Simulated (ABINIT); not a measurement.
# Which axis? Three views of CaZn₂Sb₂

CaZn₂Sb₂ (space group P3̄m1, No. 164), with a = 4.423 Å and c = 7.302 Å. The picture shows the structure after relaxing cell and atoms with PBEsol in ABINIT.

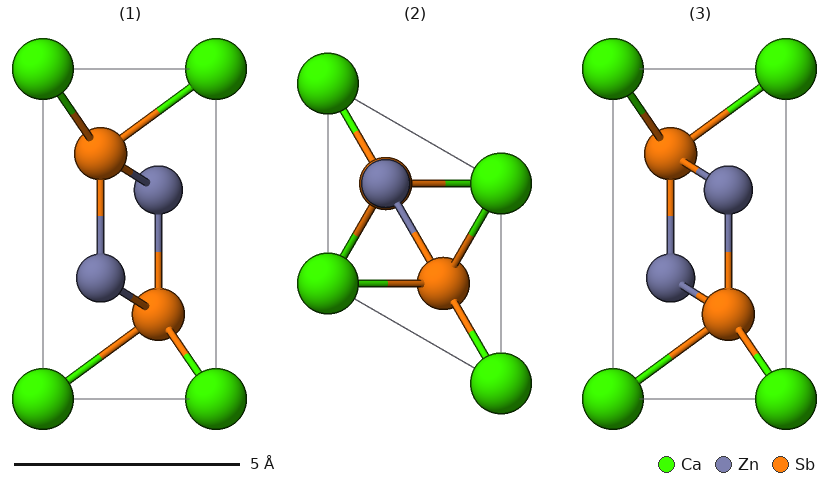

## Read from the plot

1. Which panel looks down c?

## Answers

1. Panel (2). Down c the outline of a hexagonal cell is a rhombus with angles of 60° and 120°, 4.42 Å on a side. The other two show rectangles of 3.83 by 7.30 Å, since a and b make an angle of 120° and so one of them is seen foreshortened.

Atoms that lie behind one another merge in such a view: the 12 balls drawn show at 8 places down a, 8 places down b and 6 places down c.

Run time: 10 min on 8 MPI ranks of Intel Xeon Platinum 8488C (Sapphire Rapids), shared host (ABINIT, relax cell and atoms, PBEsol, CaZn2Sb2, 5 atoms, k-mesh 6×6×4, cutoff 544.2 eV).
